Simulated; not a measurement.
## Geometry relaxation, with input and output: CH6AlSi (charge +1) (part 1 of 2)

CH6AlSi, charge +1, computed with RKS PBE-D4/def2-SVP.

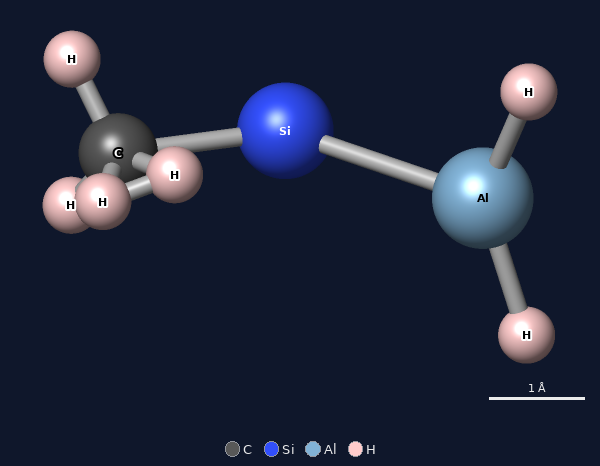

Figure 1. The input geometry (ball-and-stick view, seen at a tilt). Sticks mark near contacts. Bond lengths as drawn: Al–H 1.57 Å, Al–Si 2.53 Å, C–H 1.06 to 1.10 Å, C–Si 1.83 Å and H–H 0.81 Å.

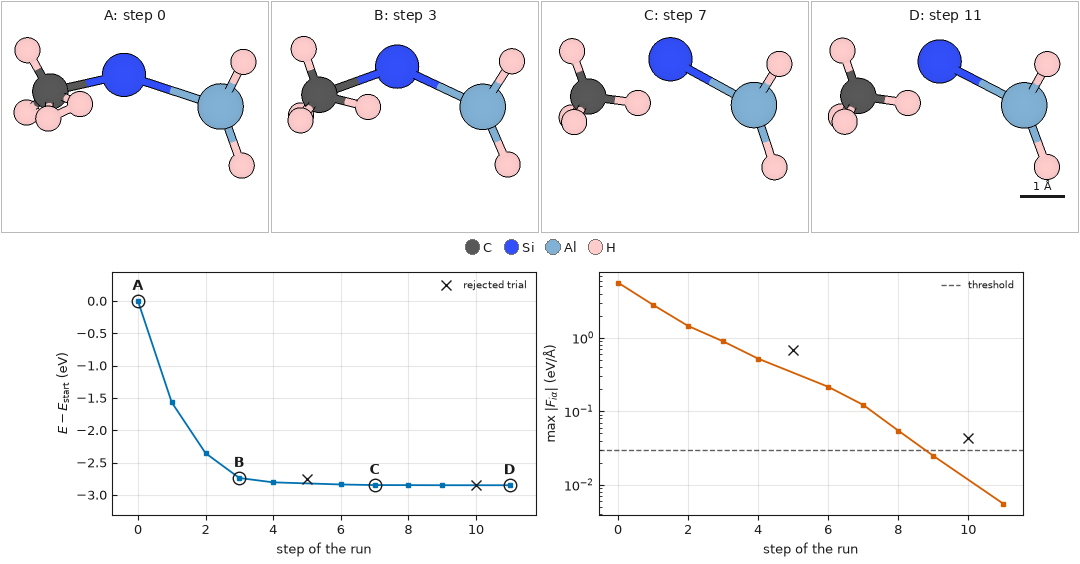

Figure 2. Frames of the relaxation (ball-and-stick view, seen at a tilt) above the curves, on which the letters mark them (the first geometry is step 0 here and step 1 in the log).

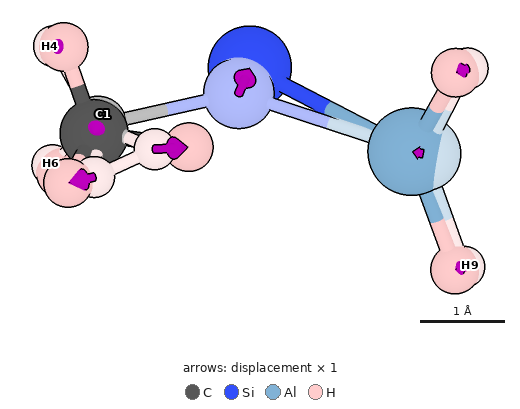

Figure 3. Start (faint) and end (solid) with the displacements as pink arrows, at true length (ball-and-stick view, seen at a tilt). The two geometries are laid on each other by the best rigid fit. The energy falls by 2.851 eV in 11 geometry steps. The largest force component goes from 5.7 to 0.0055 eV/Å. The line search rejected the trial steps at points 5, 10 (counted from 0) and went back. The atom that moves furthest after the best rigid fit is Si2 (0.56 Å). By element the largest moves are Si 0.56 Å, H 0.55 Å, C 0.23 Å, Al 0.15 Å. Among the contacts that change: H5–H7 0.813 → 1.664 Å, C1–Si2 1.831 → 2.372 Å, C1–H7 1.060 → 1.168 Å, Si2–Al3 2.534 → 2.609 Å. Bonds break: C1–Si2 (1.83 → 2.37 Å). Among the angles that change: H5–C1–H7 44.4° → 93.6°, H6–C1–H7 137.2° → 115.7°, H4–C1–H6 105.5° → 111.6°. (Atoms are counted from 1 in the order of the input.)

The input that produced these results follows, with the program's output.

### The input
```yaml
crystal:
  periodic: [false, false, false]
  atoms:
    - {symbol: C, position_ang: [-0.598880, 1.419548, -0.629823]}
    - {symbol: Si, position_ang: [0.232545, -0.210234, -0.563671]}
    - {symbol: Al, position_ang: [0.591120, -1.738370, 1.425300]}
    - {symbol: H, position_ang: [0.109967, 2.154430, -1.036039]}
    - {symbol: H, position_ang: [-0.986585, 1.770384, 0.325175]}
    - {symbol: H, position_ang: [-1.414640, 1.362276, -1.363937]}
    - {symbol: H, position_ang: [-0.449523, 1.163581, 0.387907]}
    - {symbol: H, position_ang: [1.943367, -1.428953, 2.155276]}
    - {symbol: H, position_ang: [-0.597944, -2.743574, 1.606132]}
basis:
  gaussian: {orbitals: def2-SVP}
total_charge: 1
hamiltonian: {xc: pbe, dispersion: d4}
relax: {f_tol: 0.03, max_steps: 250}
```

Launched with:
```bash
dft run in.yaml --threads 2 --pin off --events-out ev --progress --plain --max-ram 4352MiB
```

### Output
```
Functional definition: PBE
  name "PBE"
  cite "Perdew, Burke & Ernzerhof, Phys. Rev. Lett. 77, 3865 (1996) doi:10.1103/PhysRevLett.77.3865"
  parent pbe
  parameter kappa = 0.804
  parameter beta = 0.06672455060314922
  exchange = pbe_x(kappa = kappa, mu = beta*pi^2/3)
  correlation = pbe_c(beta = beta)
895 factors; their error is unknown
mean field evaluation 1: about -15569.6660 eV, gradient 6.8e1 eV
mean field evaluation 2: about -15549.2366 eV, gradient 9.7e1 eV
mean field evaluation 4: about -15580.4835 eV, gradient 1.0e1 eV
mean field evaluation 8: about -15581.1389 eV, gradient 2.9e-1 eV
mean field evaluation 16: about -15581.0819 eV, gradient 3.9e-4 eV
mean field -15581.08189068 eV, -572.5941982457 hartree, gradient 4.7e-5 eV, S^2 0.000000; 0 other end points of the search recorded, 0 dependent functions left out
the calculation of the forces begins
reference -15581.08193027 eV, -572.5941997009 hartree; 19, 19 occupied and 61, 61 virtual orbitals, 895 factors
relax step   1: F+E_penalty+E_count = -15581.21958204 eV  Δ(F+E_penalty+E_count) = +0.000e0 eV  max|allowed force component| = 5.650e0 eV/Å  Δτ_max = 0.0000 Å  (30 SCF iters, accepted)
these checks for a lower state are left out or cut short: starts, cluster_reference, orbital_swaps, neighbouring_geometries, increment
895 factors; their error is unknown
mean field -15582.64838866 eV, -572.6517659847 hartree, gradient 2.7e-5 eV, S^2 0.000000; 0 other end points of the search recorded, 0 dependent functions left out
the calculation of the forces begins
reference -15582.64842835 eV, -572.6517674433 hartree; 19, 19 occupied and 61, 61 virtual orbitals, 895 factors
relax step   2: F+E_penalty+E_count = -15582.78831924 eV  Δ(F+E_penalty+E_count) = -1.569e0 eV  max|allowed force component| = 2.816e0 eV/Å  Δτ_max = 0.1932 Å  (32 SCF iters, accepted)
these checks for a lower state are left out or cut short: starts, cluster_reference, orbital_swaps, neighbouring_geometries, increment
895 factors; their error is unknown
mean field evaluation 32: about -15583.4348 eV, gradient 1.5e-1 eV
mean field -15583.43484627 eV, -572.6806677689 hartree, gradient 8.8e-6 eV, S^2 0.000000; 0 other end points of the search recorded, 0 dependent functions left out
the calculation of the forces begins
reference -15583.43488670 eV, -572.6806692545 hartree; 19, 19 occupied and 61, 61 virtual orbitals, 895 factors
relax step   3: F+E_penalty+E_count = -15583.57378045 eV  Δ(F+E_penalty+E_count) = -7.855e-1 eV  max|allowed force component| = 1.452e0 eV/Å  Δτ_max = 0.1916 Å  (34 SCF iters, accepted)
these checks for a lower state are left out or cut short: starts, cluster_reference, orbital_swaps, neighbouring_geometries, increment
895 factors; their error is unknown
mean field -15583.82004703 eV, -572.6948236357 hartree, gradient 2.4e-5 eV, S^2 0.000000; 0 other end points of the search recorded, 0 dependent functions left out
the calculation of the forces begins
reference -15583.82008875 eV, -572.6948251688 hartree; 19, 19 occupied and 61, 61 virtual orbitals, 895 factors
relax step   4: F+E_penalty+E_count = -15583.95822450 eV  Δ(F+E_penalty+E_count) = -3.844e-1 eV  max|allowed force component| = 8.965e-1 eV/Å  Δτ_max = 0.2000 Å  (32 SCF iters, accepted)
these checks for a lower state are left out or cut short: starts, cluster_reference, orbital_swaps, neighbouring_geometries, increment
895 factors; their error is unknown
mean field -15583.88935844 eV, -572.6973707829 hartree, gradient 8.1e-6 eV, S^2 0.000000; 0 other end points of the search recorded, 0 dependent functions left out
the calculation of the forces begins
reference -15583.88940048 eV, -572.6973723282 hartree; 19, 19 occupied and 61, 61 virtual orbitals, 895 factors
relax step   5: F+E_penalty+E_count = -15584.02532211 eV  Δ(F+E_penalty+E_count) = -6.710e-2 eV  max|allowed force component| = 5.216e-1 eV/Å  Δτ_max = 0.1166 Å  (28 SCF iters, accepted)
these checks for a lower state are left out or cut short: starts, cluster_reference, orbital_swaps, neighbouring_geometries, increment
895 factors; their error is unknown
mean field -15583.84087349 eV, -572.6955889940 hartree, gradient 1.3e-5 eV, S^2 0.000000; 0 other end points of the search recorded, 0 dependent functions left out
the calculation of the forces begins
reference -15583.84091579 eV, -572.6955905486 hartree; 19, 19 occupied and 61, 61 virtual orbitals, 895 factors
relax step   6: F+E_penalty+E_count = -15583.97830812 eV  Δ(F+E_penalty+E_count) = +4.701e-2 eV  max|allowed force component| = 6.880e-1 eV/Å  Δτ_max = 0.1518 Å  (27 SCF iters, rejected (line search))
these checks for a lower state are left out or cut short: starts, cluster_reference, orbital_swaps, neighbouring_geometries, increment
895 factors; their error is unknown
mean field evaluation 64: about -15583.9219 eV, gradient 2.3e-5 eV
mean field -15583.92186539 eV, -572.6985653916 hartree, gradient 2.3e-5 eV, S^2 0.000000; 0 other end points of the search recorded, 0 dependent functions left out
the calculation of the forces begins
reference -15583.92190749 eV, -572.6985669385 hartree; 19, 19 occupied and 61, 61 virtual orbitals, 895 factors
relax step   7: F+E_penalty+E_count = -15584.05831999 eV  Δ(F+E_penalty+E_count) = -3.300e-2 eV  max|allowed force component| = 2.160e-1 eV/Å  Δτ_max = 0.0724 Å  (27 SCF iters, accepted)
these checks for a lower state are left out or cut short: starts, cluster_reference, orbital_swaps, neighbouring_geometries, increment
895 factors; their error is unknown
mean field -15583.93095369 eV, -572.6988993801 hartree, gradient 1.9e-5 eV, S^2 0.000000; 0 other end points of the search recorded, 0 dependent functions left out
the calculation of the forces begins
reference -15583.93099593 eV, -572.6989009328 hartree; 19, 19 occupied and 61, 61 virtual orbitals, 895 factors
relax step   8: F+E_penalty+E_count = -15584.06780768 eV  Δ(F+E_penalty+E_count) = -9.488e-3 eV  max|allowed force component| = 1.225e-1 eV/Å  Δτ_max = 0.1000 Å  (28 SCF iters, accepted)
these checks for a lower state are left out or cut short: starts, cluster_reference, orbital_swaps, neighbouring_geometries, increment
895 factors; their error is unknown
mean field -15583.93193840 eV, -572.6989355677 hartree, gradient 2.3e-5 eV, S^2 0.000000; 0 other end points of the search recorded, 0 dependent functions left out
the calculation of the forces begins
reference -15583.93198064 eV, -572.6989371201 hartree; 19, 19 occupied and 61, 61 virtual orbitals, 895 factors
relax step   9: F+E_penalty+E_count = -15584.06848168 eV  Δ(F+E_penalty+E_count) = -6.740e-4 eV  max|allowed force component| = 5.477e-2 eV/Å  Δτ_max = 0.1103 Å  (27 SCF iters, accepted)
these checks for a lower state are left out or cut short: starts, cluster_reference, orbital_swaps, neighbouring_geometries, increment
895 factors; their error is unknown
mean field -15583.93334864 eV, -572.6989873931 hartree, gradient 1.5e-5 eV, S^2 0.000000; 0 other end points of the search recorded, 0 dependent functions left out
the calculation of the forces begins
reference -15583.93339090 eV, -572.6989889461 hartree; 19, 19 occupied and 61, 61 virtual orbitals, 895 factors
relax step  10: F+E_penalty+E_count = -15584.06993093 eV  Δ(F+E_penalty+E_count) = -1.449e-3 eV  max|allowed force component| = 2.488e-2 eV/Å  Δτ_max = 0.0406 Å  (27 SCF iters, accepted)
these checks for a lower state are left out or cut short: starts, cluster_reference, orbital_swaps, neighbouring_geometries, increment
895 factors; their error is unknown
mean field -15583.93296789 eV, -572.6989734007 hartree, gradient 1.5e-5 eV, S^2 0.000000; 0 other end points of the search recorded, 0 dependent functions left out
the calculation of the forces begins
reference -15583.93301014 eV, -572.6989749535 hartree; 19, 19 occupied and 61, 61 virtual orbitals, 895 factors
relax step  11: F+E_penalty+E_count = -15584.06980548 eV  Δ(F+E_penalty+E_count) = +1.255e-4 eV  max|allowed force component| = 4.354e-2 eV/Å  Δτ_max = 0.0316 Å  (28 SCF iters, rejected (line search))
these checks for a lower state are left out or cut short: starts, cluster_reference, orbital_swaps, neighbouring_geometries, increment
895 factors; their error is unknown
mean field evaluation 96: about -15583.9335 eV, gradient 1.3e-1 eV
mean field -15583.93353050 eV, -572.6989940763 hartree, gradient 1.5e-5 eV, S^2 0.000000; 0 other end points of the search recorded, 0 dependent functions left out
the calculation of the forces begins
reference -15583.93357276 eV, -572.6989956295 hartree; 19, 19 occupied and 61, 61 virtual orbitals, 895 factors
```

The run behind this (9 atoms in its input) took 16 s (wall time) on 2 threads of Arm Neoverse V1. The host was shared with other jobs. The program was a development build.
